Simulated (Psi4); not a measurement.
# A workflow on N2 (nitrogen)

Wanted: a structure relaxation (r2SCAN-D4/def2-SVP), then the harmonic vibrations of N2 (nitrogen). 

Program for the calculation: Psi4 1.11.

**Experimental background.**

From Huber and Herzberg, Constants of Diatomic Molecules, for the gas: bond length 1.09769 Å; harmonic wavenumber 2358.57 cm⁻¹.

The runs below are set against these values where they give the same quantity.

## (1) The structure to begin with

The species is N2 (2 atoms), meant as a singlet with charge 0. As SMILES, `N#N`. The coordinates come from a PBE0-D4/def2-TZVP relaxation. The run starts from this shape.

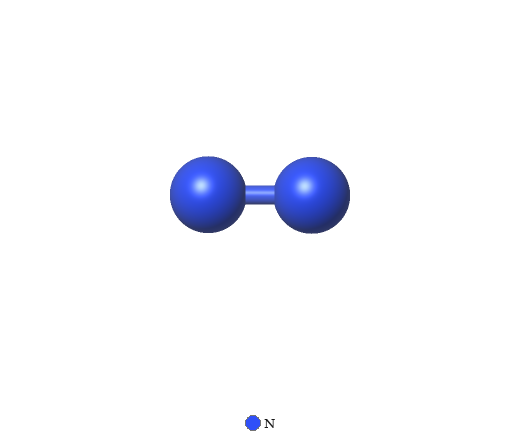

The structure, seen from a chosen angle (nitrogen blue).

## (2) A geometry optimisation at r2SCAN-D4/def2-SVP (density fitting) (run 1)

The input, job.inp:

```
memory 1600 mb

molecule {
  N      0.87966751    -0.28402584     0.45315632
  N     -0.87966751     0.28402584    -0.45315632
  units au
}

set globals {
  basis def2-SVP
  geom_maxiter 60
}

e_tot = optimize('r2scan-d4')
print_variables()
```

Run with:

```console
$ psi4 -n 1 job.inp job.out
```

job.out:

```text
[...]
  Running in d2h symmetry.
[...]
  Nuclear repulsion =   23.798341825492368
[...]
  Multiplicity = 1
[...]
  Nalpha       = 7
  Nbeta        = 7
[...]
    Number of basis functions: 28
[...]
   @DF-RKS iter   1:  -109.34041900787983   -3.61227e-01   2.28388e-02 DIIS/ADIIS
[...]
   @DF-RKS iter   5:  -109.37798350067783   -2.60059e-12   2.06432e-09 DIIS
[...]
    Orbital Energies [Eh]
    ---------------------
    Doubly Occupied:
       1Ag   -14.274562     1B3u  -14.273327     2Ag    -1.076901
       2B3u   -0.509659     1B1u   -0.438004     1B2u   -0.438004
       3Ag    -0.389000
[...]
  @DF-RKS Final Energy:  -109.37798350067783
   => Energetics <=
    Nuclear Repulsion Energy =             23.5153108766475647
    One-Electron Energy =                -194.1260683224352590
    Two-Electron Energy =                  74.8502530014945648
    DFT Exchange-Correlation Energy =     -13.6173975923714483
    Empirical Dispersion Energy =          -0.0000814640132447
    VV10 Nonlocal Energy =                  0.0000000000000000
    Total Energy =                       -109.3779835006778285
[...]
 Multipole Moments:
 ------------------------------------------------------------------------------------
     Multipole            Electronic (a.u.)      Nuclear  (a.u.)        Total (a.u.)
 ------------------------------------------------------------------------------------
 L = 1.  Multiply by 2.5417464519 to convert [e a0] to [Debye]
 Dipole X            :          0.0000000            0.0000000            0.0000000
 Dipole Y            :          0.0000000            0.0000000            0.0000000
 Dipole Z            :          0.0000000            0.0000000            0.0000000
 Magnitude           :                                                    0.0000000
[...]
  -Total Gradient:
     Atom            X                  Y                   Z
    ------   -----------------  -----------------  -----------------
       1       -0.000182664917    -0.000000000000    -0.000000000000
       2        0.000182664917     0.000000000000    -0.000000000000
[...]
    Final optimized geometry and variables:
    Molecular point group: d2h
    Full point group: D_inf_h
    Geometry (in Bohr), charge = 0, multiplicity = 1:
    N            1.041874382547     0.000000000000     0.000000000000
    N           -1.041874382547    -0.000000000000     0.000000000000
  Variable Map:
  ----------------------------------------------------------------------------
  "CURRENT ENERGY"                                    =>    -109.377983500678
  "CURRENT REFERENCE ENERGY"                          =>    -109.377983500678
  "DD SOLVATION ENERGY"                               =>       0.000000000000
  "DFT FUNCTIONAL TOTAL ENERGY"                       =>    -109.377902036665
  "DFT TOTAL ENERGY"                                  =>    -109.377983500678
  "DFT VV10 ENERGY"                                   =>       0.000000000000
[...]
```

Standard output:

```text
Optimizer: Optimization complete!
```

Wall time 9.3 s (1 thread of Intel Xeon Platinum 8259CL at 2.50GHz (Skylake/Cascade Lake), shared host); peak memory 0.31 GiB.

Step by step:

```csv
step,energy from the first frame kept (eV),largest force (eV/Å)
0,0.0000,2.1645
1,-0.0137,0.2066
2,-0.0138,0.0094
```

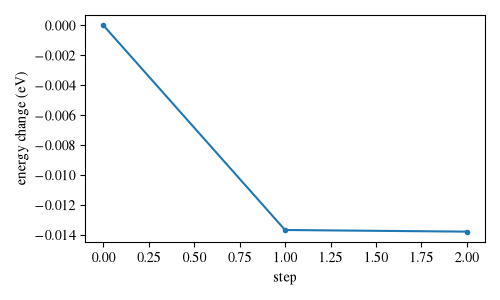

Energy along the run.

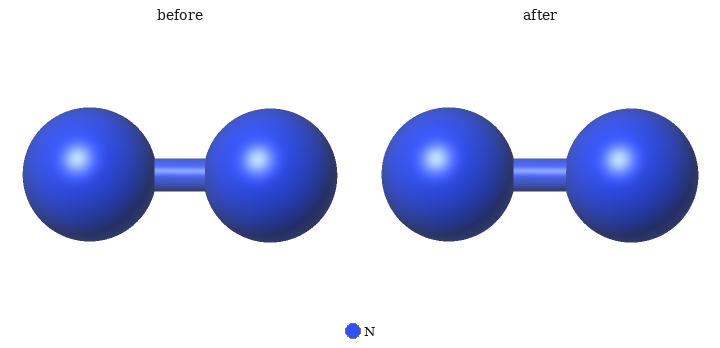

Before and after, at one scale.

After the run. Bond lengths: N1–N2 1.103 Å.

## (3) The harmonic vibrations at r2SCAN-D4/def2-SVP (density fitting) (run 2)

The input, input.in:

```
memory 1600 MB

molecule {
  0 1
  N      0.89025565    -0.28744435     0.45861007
  N     -0.89025565     0.28744435    -0.45861007
  units bohr
}

set globals {
  basis                      def2-SVP
  t                          700.0
  rotational_symmetry_number 2
}

frequencies('r2scan-d4')
print_variables()
```

Run with:

```console
$ psi4 -n 1 input.in input.out
```

input.out:

```text
[...]
  Running in d2h symmetry.
[...]
  Nuclear repulsion =   23.515307150575914
[...]
  Multiplicity = 1
[...]
  Nalpha       = 7
  Nbeta        = 7
[...]
    Number of basis functions: 28
[...]
   @DF-RKS iter   1:  -109.34336972323855   -3.88371e-01   2.20366e-02 ADIIS/DIIS
[...]
  Running in c2h symmetry.
[...]
   @DF-RKS iter   7:  -109.37798350039044   -1.42109e-14   3.15052e-09 DIIS
[...]
    Orbital Energies [Eh]
    ---------------------
    Doubly Occupied:
       1Ag   -14.274562     1Bu   -14.273327     2Ag    -1.076901
       2Bu    -0.509659     1Au    -0.438004     3Bu    -0.438004
       3Ag    -0.389000
[...]
  @DF-RKS Final Energy:  -109.37798350039044
   => Energetics <=
    Nuclear Repulsion Energy =             23.5152974816960487
    One-Electron Energy =                -194.1260428186101308
    Two-Electron Energy =                  74.8502401373615953
    DFT Exchange-Correlation Energy =     -13.6173968368247866
    Empirical Dispersion Energy =          -0.0000814640131820
    VV10 Nonlocal Energy =                  0.0000000000000000
    Total Energy =                       -109.3779835003904424
[...]
 Multipole Moments:
 ------------------------------------------------------------------------------------
     Multipole            Electronic (a.u.)      Nuclear  (a.u.)        Total (a.u.)
 ------------------------------------------------------------------------------------
 L = 1.  Multiply by 2.5417464519 to convert [e a0] to [Debye]
 Dipole X            :          0.0000000            0.0000000            0.0000000
 Dipole Y            :          0.0000000            0.0000000            0.0000000
 Dipole Z            :          0.0000000            0.0000000            0.0000000
 Magnitude           :                                                    0.0000000
[...]
  -Total Gradient:
     Atom            X                  Y                   Z
    ------   -----------------  -----------------  -----------------
       1       -0.000180745528     0.000000000000     0.000000163906
       2        0.000180745528     0.000000000000    -0.000000163906
[...]
  ==> Harmonic Vibrational Analysis <==
[...]
  Freq [cm^-1]                2468.1726
[...]
  IR activ [km/mol]             0.0000
[...]
  Total E_0, Enthalpy at 0 [K]                                                         -109.37236059 [Eh]
[...]
  Total H, Enthalpy at  700.00 [K]                                                     -109.36453103 [Eh]
[...]
  Total G, Gibbs energy at  700.00 [K]                                                 -109.42230145 [Eh]
[...]
```

Run time: 13 s. Hardware: 1 thread of Intel Xeon Platinum 8259CL at 2.50GHz (Skylake/Cascade Lake), shared host; peak memory 0.3 GiB.

## (4) Summary of results

| quantity | value |
| --- | --- |
| run 1, r2SCAN-D4/def2-SVP: total energy at the end | -109.37798 Eh |
| run 1, r2SCAN-D4/def2-SVP: dipole moment | 0.00 D |
| run 1, r2SCAN-D4/def2-SVP: HOMO energy | -10.59 eV |
| run 1, r2SCAN-D4/def2-SVP: LUMO energy | -1.59 eV |
| run 1, r2SCAN-D4/def2-SVP: HOMO–LUMO gap | 9.00 eV |
| run 1, r2SCAN-D4/def2-SVP: bond length | 1.103 Å |
| run 1, r2SCAN-D4/def2-SVP: dispersion energy | -0.21 kJ/mol |
| run 2, r2SCAN-D4/def2-SVP: harmonic wavenumber | 2468 cm⁻¹ |
| run 2, r2SCAN-D4/def2-SVP: zero-point energy | 14.8 kJ/mol |
| run 2, r2SCAN-D4/def2-SVP: ideal-gas entropy at 700 K (symmetry number 2 as used) | 51.8 cal/(mol K) |

In words: The optimisation (run 1, r2SCAN-D4/def2-SVP) took 3 steps and changed the energy by -0.014 eV. The one mode (run 2, r2SCAN-D4/def2-SVP) is real, so the shape is a minimum at this level. Experiment gives 2359 cm⁻¹ for the harmonic wavenumber (Huber and Herzberg, Constants of Diatomic Molecules), so the computed value is 110 cm⁻¹ (5 %) too high.
